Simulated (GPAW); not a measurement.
# How Se absorbs and reflects light

Aim: the dielectric function of Se, and the optical constants that follow from it.

Method: DFT, PBE, plane-wave PAW (GPAW data sets), scalar-relativistic, RPA, optical limit, in GPAW 26.7.0.

**1. Starting point**

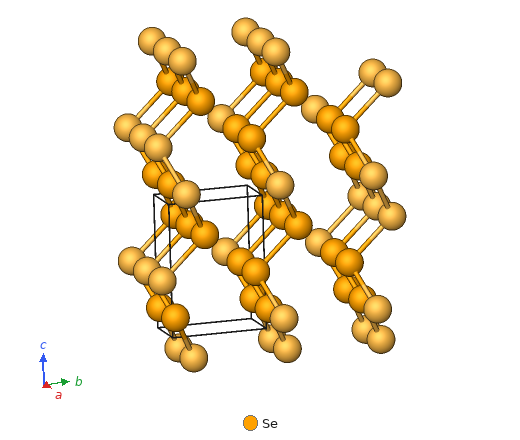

Start, viewed slightly off an axis; selenium orange. 2×2×2 cells are drawn. Some periodic images of atoms are drawn too.

**2. Ground state**

The self-consistent density comes first; it also tells whether there is a gap, which decides the occupations and the need for a Drude term.

This step: DFT, PBE, plane-wave PAW (GPAW data sets), scalar-relativistic, ground state (GPAW 26.7.0).

The input, gs.py:

```python
from ase import Atoms
from ase.dft.bandgap import bandgap
from gpaw import GPAW, PW, FermiDirac

atoms = Atoms(['Se', 'Se', 'Se'],
              cell=[[4.355170000000, 0.000000000000, 0.000000000000],
                    [-2.177585000000, 3.771687857800, 0.000000000000],
                    [0.000000000000, 0.000000000000, 4.949450000000]],
              scaled_positions=[[0.783000000000, 0.783000000000, 0.500000000000],
                                [0.000000000000, 0.217000000000, 0.833333333333],
                                [0.217000000000, 0.000000000000, 0.166666666667]],
              pbc=[True, True, True])
atoms.calc = GPAW(mode=PW(450), xc='PBE', kpts={'size': (6, 6, 5), 'gamma': True},
                  occupations=FermiDirac(0.05), maxiter=150, txt='gs.txt')
print('energy (eV)', atoms.get_potential_energy())
print('Fermi level (eV)', atoms.calc.get_fermi_level())
print('valence electrons', atoms.calc.get_number_of_electrons())
print('gap (eV)', bandgap(atoms.calc, output=None)[0])
print('direct gap (eV)', bandgap(atoms.calc, direct=True, output=None)[0])
atoms.calc.write('gs.gpw')
```

Started as:

```console
$ OMP_NUM_THREADS=1 python gs.py
```

Numbers of over 12 decimals in the logs are rounded to 6 here.

Log:

```text
__  _  _
 | _ |_)|_||  |
 |__||  | ||/\| - 26.7.0

Versions:
  Python: 3.12.14
  ASE:    3.29.0
  Numpy:  2.5.5
  Scipy:  1.18.1
  Libxc:  7.0.0

Input parameters:
  mode=PW(ecut=450.000000),
  kpts=MonkhorstPack(size=(6, 6, 5), gamma=True),
  maxiter=150,
  occupations=Occupations(name='fermi-dirac', width=0.05, fixmagmom=False),
  xc=XC(name='PBE')

Diagonalizing LCAO Hamiltonian
Converting LCAO to pw mode

       Se
              Se

          Se

Atoms  # Å, Bohr magnetons
|   | symbol |         x |        y |        z |    initial magnetic moments |
| 0 |     Se |  1.705049 | 2.953232 | 2.474725 | ( 0.0000,  0.0000,  0.0000) |
| 1 |     Se | -0.472536 | 0.818456 | 4.124542 | ( 0.0000,  0.0000,  0.0000) |
| 2 |     Se |  0.945072 | 0.000000 | 0.824908 | ( 0.0000,  0.0000,  0.0000) |

Unit cell  # Å
| periodic |         x |        y |        z |  lengths |     angles |
|      yes |  4.355170 | 0.000000 | 0.000000 | 4.355170 |  90.000000 |
|      yes | -2.177585 | 3.771688 | 0.000000 | 4.355170 |  90.000000 |
|      yes |  0.000000 | 0.000000 | 4.949450 | 4.949450 | 120.000000 |

Number of symmetries: 2
Symmetry operations  # r_c * U_cc + t_c -> r_c
|   | kind |            matrix            |
| 0 |  E   |  1, 0, 0,  0, 1, 0,  0, 0, 1 |
| 1 |  C2  |  0, 1, 0,  1, 0, 0,  0, 0,-1 |

BZ-sampling:
  Number of BZ points: 180
  Number of IBZ points: 55

  Monkhorst-Pack size: [6, 6, 5]
  Monkhorst-Pack shift: [0.083333, 0.083333, 0.0]

K-points  # in reciprocal-cell coordinates
|     |                                coordinates |     weight |
|   0 | (  0.00000000,   0.00000000,   0.00000000) | 0.00555556 |
|   1 | (  0.00000000,   0.00000000,   0.20000000) | 0.01111111 |
|   2 | (  0.00000000,   0.00000000,   0.40000000) | 0.01111111 |
|   3 | (  0.16666667,  -0.16666667,  -0.40000000) | 0.01111111 |
|   4 | (  0.16666667,  -0.16666667,  -0.20000000) | 0.01111111 |
|   5 | (  0.16666667,  -0.16666667,   0.00000000) | 0.01111111 |
|   6 | (  0.16666667,  -0.16666667,   0.20000000) | 0.01111111 |
|   7 | (  0.16666667,  -0.16666667,   0.40000000) | 0.01111111 |
|   8 | (  0.16666667,   0.00000000,  -0.40000000) | 0.02222222 |
|   9 | (  0.16666667,   0.00000000,  -0.20000000) | 0.02222222 |
| ... |                                            |            |
|  54 | (  0.50000000,   0.50000000,   0.40000000) | 0.01111111 |

Plane wave coefficients: 1811
Cutoff: 450.000000 eV

Spin-components: 1 (collinear spins)
Bands:           12
Projectors:      15
Spin-degeneracy: 2
Datatype:        complex128

Parallelization:
  kpt:    1
  domain: 1
  band:   1

Density:
  Valence electrons: 18.0
  Components: 1
  Grid points: [24 24 25]
  Charge: 0.0  # |e|

Potential:
  Grid points: [24 24 25]

species:
  Se:
    name:    Selenium
    id:
    Z:       34.0
    valence: 6
    core:    28
    charge:  0.0  # [|e|]
    compensation charges:
      type: gauss
      rc: 0.27  # [Å]
      lmax: 2
    cutoffs:
      filter: 1.77  # [Å]
      core: 2.67  # [Å]
    projectors
    | kind |    occ | energy [eV] | rcut [Å] |
    |   4s |  2.000 |     -17.277 |    0.847 |
    |   4p |  4.000 |      -6.512 |    1.005 |
    |    s |        |       9.935 |    0.847 |
    |    p |        |      20.699 |    1.005 |
    |    d |        |       0.000 |    0.847 |

    Using partial waves for Se as LCAO basis

Reference energy: -198310.596392  # eV

eigensolver:
  PPCG
  Converge bands: occupied
  niter=2

density mixing:
  MSR1-Mixer
  Pratt-step length: 0.05
  Maximum mixing coefficient: 0.75
  Old densities: 10
  SVD Regularization: 0.005
  Good broyden scale: 1.0
  Trust region scale: 1.0
  Backstep threshold: 4.0
  History deletion threshold: 6.0
  Fourier metric: weight=20.0, sigma=0.015

occupation numbers:
  Fermi-Dirac:
    width: 0.0500  # eV

poisson solver:
  ecut: 3600.000000  # eV

xc functional:
  name: PBE with 2 nearest neighbor stencil

convergence criteria:
- Maximum [total energy] change in last 3 cyles: 0.0005 eV / valence electron
- Maximum integral of absolute [dens]ity change: 0.0001 electrons / valence electron
- Maximum integral of absolute [eigenst]ate change: 4e-08 eV^2 / valence electron
maximum number of iterations: 150

SCF iterations
|iter     |      energy | eigst |  dens |
|iter:   1||  -10.383647 | -0.28 |       |
|iter:   2||  -10.384616 | -2.14 | -1.11 |
|iter:   3||  -10.319018 | -2.54 | -1.14 |
|iter:   4||  -10.315999 | -3.31 | -1.68 |
|iter:   5||  -10.316260c| -4.30 | -2.50 |
|iter:   6||  -10.316335c| -5.33 | -2.91 |
|iter:   7||  -10.316338c| -6.23 | -3.64 |
|iter:   8||  -10.316338c| -7.22 | -4.41c|
|iter:   9||  -10.316338c| -7.57c| -4.85c|

Converged in 9 steps
SCF loop duration: 14.200 s (1.578 s/step)
Energy contributions relative to reference atoms: (reference = -198310.596392)

Energy contributions:
  Kinetic:          26.634361
  Coulomb:         -24.839917
  Zero:             -0.133021
  External:          0.000000
  Xc:              -11.977760
  Entropy:          -0.000000
  Spinorbit:         0.000000
  ----------------------------
  Free energy:     -10.316338
  Extrapolated:    -10.316338

dipole moment: (-8.017607, -13.886902, 0.000055)  # |e|*Ang

Fermi level: 5.198
Eigenvalues  # (at kpt = [0.000, 0.000, 0.000])
| band index |      eig [eV] | occ [0-2] |
|          0 |       -11.580 |     2.000 |
|          1 |        -7.267 |     2.000 |
|          2 |        -7.267 |     2.000 |
|          3 |         0.572 |     2.000 |
|          4 |         0.572 |     2.000 |
|          5 |         0.779 |     2.000 |
|          6 |         2.381 |     2.000 |
|          7 |         2.381 |     2.000 |
|          8 |         4.164 |     2.000 |
|          9 |         6.623 |     0.000 |
|         10 |         6.623 |     0.000 |
|         11 |         7.016 |     0.000 |

Gap: 1.440 eV
Transition (v -> c):
  (s=0, k=51, n=8, [0.50, 0.33, 0.40]) -> (s=0, k=38, n=9, [0.33, 0.33, 0.40])
Direct/indirect transitions are different
Direct gap: 1.460 eV
Transition at: (s=0, k=38, n=8, [0.33, 0.33, 0.40])

--- standard output ---
energy (eV) -10.316338
Fermi level (eV) 5.197966
valence electrons 18.0
gap (eV) 1.440093
direct gap (eV) 1.459575
```

Run time: 16 s. Hardware: 1 thread of Arm Neoverse V2, shared host; peak memory 0.17 GiB.

Read-outs, printed or worked out from the files:

```
energy                 : -10.32 eV
Fermi energy           : 5.198 eV
gap on the k-mesh      : 1.440 eV
direct gap on the mesh : 1.460 eV
electrons              : 18
```

There is a gap, 1.44 eV on this mesh (points off the mesh can give less), so no carriers' term is needed.

**3. Bands for the response**

At the fixed density, many empty bands are solved on the mesh of the response, since the spectrum sums over them.

This step: DFT, PBE, plane-wave PAW (GPAW data sets), scalar-relativistic, bands at fixed density (GPAW 26.7.0).

The input, nscf.py:

```python
from ase.dft.bandgap import bandgap
from gpaw import GPAW, FermiDirac

calc = GPAW('gs.gpw').fixed_density(kpts={'size': (12, 12, 12), 'gamma': True}, nbands=54, convergence={'bands': 48},
                                    occupations=FermiDirac(0.001), txt='nscf.txt')
print('gap (eV)', bandgap(calc, output=None)[0])
print('direct gap (eV)', bandgap(calc, direct=True, output=None)[0])
print('top band over the Fermi level (eV)', min(calc.get_eigenvalues(kpt=k)[47] for k in range(len(calc.get_ibz_k_points()))) - calc.get_fermi_level())
calc.write('full.gpw', mode='all')
```

Started as:

```console
$ OMP_NUM_THREADS=1 python nscf.py
```

Log:

```text
Diagonalizing LCAO Hamiltonian
Converting LCAO to pw mode
convergence criteria:
- Maximum integral of absolute [eigenst]ate change: 4e-08 eV^2 / valence electron
maximum number of iterations: 150

SCF iterations
|iter     |      energy | eigst |  dens |
|iter:   1||             | +3.74 |       |
|iter:   2||             | +2.47 |       |
|iter:   3||             | +1.48 |       |
|iter:   4||             | +0.23 |       |
|iter:   5||             | -0.86 |       |
|iter:   6||             | -1.81 |       |
|iter:   7||             | -2.57 |       |
|iter:   8||             | -3.39 |       |
|iter:   9||             | -4.13 |       |
|iter:  10||             | -4.98 |       |
|iter:  11||             | -5.72 |       |
|iter:  12||             | -6.52 |       |
|iter:  13||             | -7.11 |       |
|iter:  14||             | -7.57c|       |
SCF steps: 14
  __  _  _
 | _ |_)|_||  |
 |__||  | ||/\| - 26.7.0

Versions:
  Python: 3.12.14
  ASE:    3.29.0
  Numpy:  2.5.5
  Scipy:  1.18.1
  Libxc:  7.0.0

Input parameters:
  mode=PW(ecut=450.000000),
  convergence={'bands': 48},
  gpts=array([24, 24, 25]),
  kpts=MonkhorstPack(size=(12, 12, 12), gamma=True),
  maxiter=150,
  nbands=54,
  occupations=Occupations(name='fermi-dirac', width=0.001, fixmagmom=False),
  parallel={},
  xc=XC(name='PBE')

--- standard output ---
gap (eV) 0.962876
direct gap (eV) 1.187398
top band over the Fermi level (eV) 28.130360
```

Elapsed: 15 min, on 1 thread; peak memory 1 GiB.

This step gave:

```
gap on the k-mesh      : 0.9629 eV
direct gap on the mesh : 1.187 eV
```

**4. Dielectric function, RPA**

Transitions between filled and empty bands, summed over the zone, give the optical response, so mesh, band count and broadening shape it.

The induced potential is part of this response.

This step: DFT, PBE, plane-wave PAW (GPAW data sets), scalar-relativistic, RPA, optical limit (GPAW 26.7.0).

The input, df.py:

```python
from gpaw.response.df import DielectricFunction

df = DielectricFunction('full.gpw', frequencies={'type': 'nonlinear', 'domega0': 0.03, 'omega2': 8},
                        ecut=50,
                        eta=0.2,
                        nbands=48,
                        txt='df.txt')
for direction in ['x', 'z']:
    df.get_dielectric_function(xc='RPA', direction=direction, filename=f'df_{direction}.csv')
```

Started as:

```console
$ OMP_NUM_THREADS=1 python df.py
```

Log:

```text
Using integrator: PointIntegrator
NonLinearFrequencyDescriptor(from 0.000 to 47.973 eV, 460 points)
Nonperiodic BCs:  [False False False]
Using integrator: PointIntegrator
NonLinearFrequencyDescriptor(from 0.000 to 47.973 eV, 460 points)
Nonperiodic BCs:  [False False False]

Calculating chi0 body with:
    Ground state adapter containing:
    Number of spins: 1
    Number of kpoints: 1728
    Number of irreducible kpoints: 476
    Number of completely occupied states: 9
    Number of partially occupied states: 9

    Linear response parametrization:
    q_c: [0.0, 0.0, 0.0]
    Number of frequency points: 460
    Planewave cutoff: 50.0
    Number of bands: 48
    Number of planewaves: 71
    Broadening (eta): 0.2

Integrating chi0 body.

Symmetries of q_c:
    Direct symmetries (Uq -> q): 2
    Indirect symmetries (TUq -> q): 2
In total 4 allowed symmetries.

476 groups of equivalent kpoints. 72.453704% reduction.

Integral kind: spectral function

Calculating chi0 optical extensions with:
    Ground state adapter containing:
    Number of spins: 1
    Number of kpoints: 1728
    Number of irreducible kpoints: 476
    Number of completely occupied states: 9
    Number of partially occupied states: 9

    Linear response parametrization:
    Number of frequency points: 460
    Planewave cutoff: 50.0
    Number of bands: 48
    Number of planewaves: 71
    Broadening (eta): 0.2
Integrating chi0 head and wings.

Symmetries of q_c:
    Direct symmetries (Uq -> q): 2
    Indirect symmetries (TUq -> q): 2
In total 4 allowed symmetries.

476 groups of equivalent kpoints. 72.453704% reduction.

Integral kind: spectral function wings
```

Elapsed: 90 s, on 1 thread; peak memory 0.35 GiB.

Read-outs, printed or worked out from the files:

| Property | Result |
| --- | --- |
| electronic dielectric constant ε∞, mean over x, y and z (by symmetry where fewer were run) | 9.629 |

Some rows of df_x.csv (energy; Re and Im without local fields; Re and Im with them):

```text
0.000000, 9.429405, -0.000000, 7.860605, -0.000000
0.555532, 9.779289, 0.298037, 8.164219, 0.259506
1.143969, 11.197349, 1.752609, 9.396712, 1.544879
1.768324, 9.621874, 3.988685, 7.940583, 3.555047
2.431988, 10.650032, 5.268706, 8.676761, 4.636197
3.138794, 6.685253, 9.380243, 4.880125, 7.932930
3.893091, 2.542004, 8.104264, 1.452300, 6.528743
4.699832, 0.702721, 5.056692, -0.033688, 3.838608
5.564682, 2.032834, 3.797776, 0.992716, 2.349471
6.494155, 2.851141, 3.840483, 2.011815, 1.699120
7.495775, 2.553789, 4.833312, 2.699678, 2.247563
8.578281, 0.731169, 5.180678, 1.910861, 3.061228
9.751884, -0.464621, 4.335536, 1.972957, 3.664516
11.028587, -1.244870, 3.568490, 0.422280, 3.477161
12.422601, -1.456394, 2.150697, -0.347374, 2.638442
13.950874, -0.948703, 1.134027, -0.535800, 1.574753
15.633783, -0.493081, 0.850626, -0.191741, 0.982911
17.496047, -0.216598, 0.530539, 0.062642, 0.645920
19.567954, 0.015805, 0.330865, 0.190936, 0.562198
21.887015, 0.193944, 0.214293, 0.299909, 0.416488
24.500258, 0.370292, 0.138688, 0.432381, 0.289106
```

The Im ε has structure finer than the step of the table below, so its rows give means over 2 eV, whole bins alone (the curve runs from 0 to 25.0 eV). Peaks (eV: height): E ∥ x 3.1: 7.94, 10.0: 3.89; E ∥ z 3.1: 22.0, 7.6: 7.11.

Sum at mesh points, not converged in k; values under the direct gap are tails of Lorentzian lines. The Im ε by photon energy; means over each step:

```csv
photon energy (eV),E ∥ x,E ∥ z
2,4.18,8.70
4,5.93,12.8
6,2.04,4.44
8,2.66,5.55
10,3.39,1.91
12,2.85,1.06
14,1.55,0.669
16,0.902,0.486
18,0.642,0.429
20,0.539,0.391
22,0.395,0.279
```

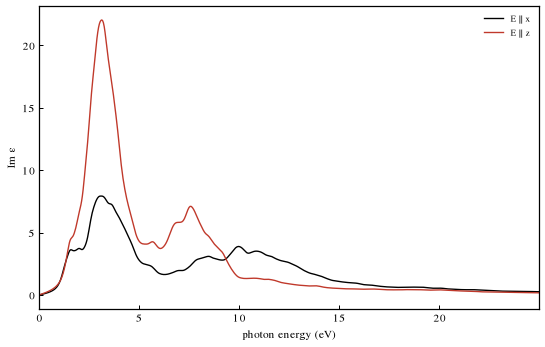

Im ε against photon energy.

Sum at mesh points, not converged in k. The reflectivity at normal incidence by photon energy; read off at these points:

```csv
photon energy (eV),E ∥ x (%),E ∥ z (%)
0.0,22.5,32.2
2.0,25.3,39.6
3.2,31.9,51.9
4.0,31.0,55.3
6.0,9.30,23.8
8.0,15.2,43.0
10.0,21.5,57.3
12.0,24.9,42.3
13.2,28.8,36.3
14.0,28.0,33.2
16.0,22.5,20.1
18.0,12.9,11.2
20.0,10.8,8.73
22.0,8.48,7.29
24.0,5.14,4.35
```

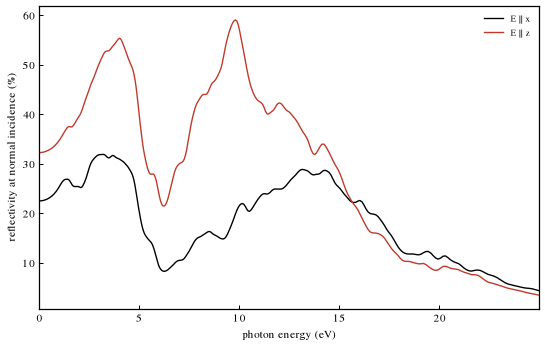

Reflectivity at normal incidence against photon energy.

Sum at mesh points, not converged in k; values under the direct gap are tails of Lorentzian lines. Loss function −Im 1/ε at q → 0 against energy loss; read off at these points:

```csv
energy loss (eV),E ∥ x,E ∥ z
0.0,0,0
2.0,0.0504,0.0190
4.0,0.155,0.0709
6.0,0.368,0.259
8.0,0.201,0.151
10.0,0.229,0.231
12.0,0.355,0.535
14.0,0.575,1.07
16.0,1.06,2.10
17.3,1.50,2.12
17.7,1.56,1.99
18.0,1.51,1.88
20.0,1.55,1.61
20.4,1.68,1.71
22.0,1.59,1.47
24.0,1.13,0.865
```

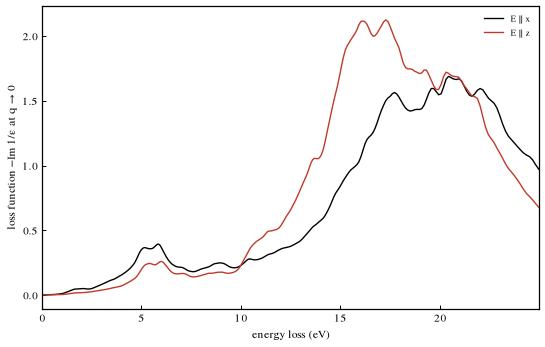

Loss function −Im 1/ε at q → 0, plotted against energy loss.

Sum at mesh points, not converged in k; values under the direct gap are tails of Lorentzian lines. Im ε, E ∥ x against photon energy; read off at these points:

```csv
photon energy (eV),without local fields,with local fields
0.0,0,0
2.0,4.18,3.73
3.1,9.33,7.94
3.2,9.41,7.91
4.0,7.79,6.23
6.0,3.49,1.75
8.0,5.39,2.90
10.0,4.02,3.89
12.0,2.57,2.80
14.0,1.11,1.55
16.0,0.748,0.909
18.0,0.506,0.619
20.0,0.324,0.551
22.0,0.206,0.404
24.0,0.153,0.300
```

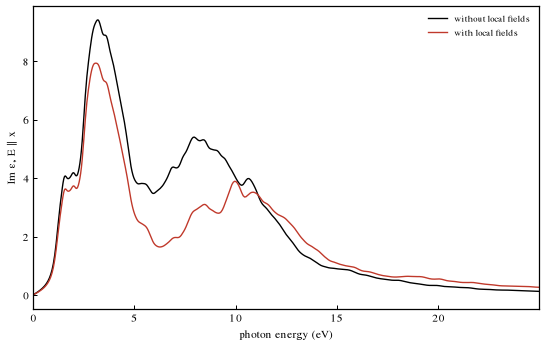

Im ε, E ∥ x against photon energy.

Optical constants at common wavelengths, from n + ik = √ε:

```csv
wavelength (nm),n x,k x,R (%) x,1/α x,n z,k z,R (%) z,1/α z
1550,2.93,0.084,24.1,1.5 µm,3.76,0.082,33.7,1.5 µm
800,2.99,0.600,26.5,106 nm,4.08,0.532,37.5,120 nm
633,2.87,0.647,25.4,78 nm,4.23,0.740,39.3,68 nm
450,3.00,1.187,31.0,30 nm,4.44,2.061,47.5,17 nm
365,2.41,1.556,31.4,19 nm,3.22,3.076,52.8,9.4 nm
308,1.91,1.611,30.9,15 nm,1.97,2.973,55.3,8.2 nm
193,1.50,0.558,8.5,28 nm,1.83,1.210,22.7,13 nm
```

Below the direct gap, k and the depth come from the tails of the Lorentzian lines, not from transitions.

Rows near the edge hang on the gap, which this functional as a rule makes too small, and phonon-assisted absorption is left out.

**5. What came out**

```json
{
  "electronic dielectric constant ε∞, mean over x, y and z (by symmetry where fewer were run) (RPA)": "9.63"
}
```

At this level (PBE, RPA) Se has a mean ε∞ = 9.63 and n = 2.93 at 1550 nm (E ∥ x). On the mesh the gap is 0.96 eV and the least direct gap 1.19 eV, so on this mesh the band edges lie at different points. Local fields change the static value along x from 9.43 to 7.86 (-17 %). The static values by axis are 7.86 (x), 13.16 (z). Excitons and phonon-assisted transitions are missing; PBE gaps are as a rule too small, which pulls the onset down and ε∞ up. The sum runs over mesh points 0.14 Å⁻¹ apart with no interpolation, so peaks are partly noise of the mesh; over so small a direct gap single mesh points weigh heavily, so ε∞, n and their changes from run to run can be far off. Besides steps told in other documents, this task had 1 run with a known fault of program or setting; those not told in a step above aren't shown.

[Machine, clock and banner lines and Python warnings are left out of the logs.]

[Logs are printed without paths, hosts, clocks, repeated set-up lines and the standing remarks that a program may print on its own settings, such as how far it seeks lower states.]

[Hosts, paths, dates, database ids (printed as entryN), source tags and the programs' standing remarks are cut or masked in the printed files.]
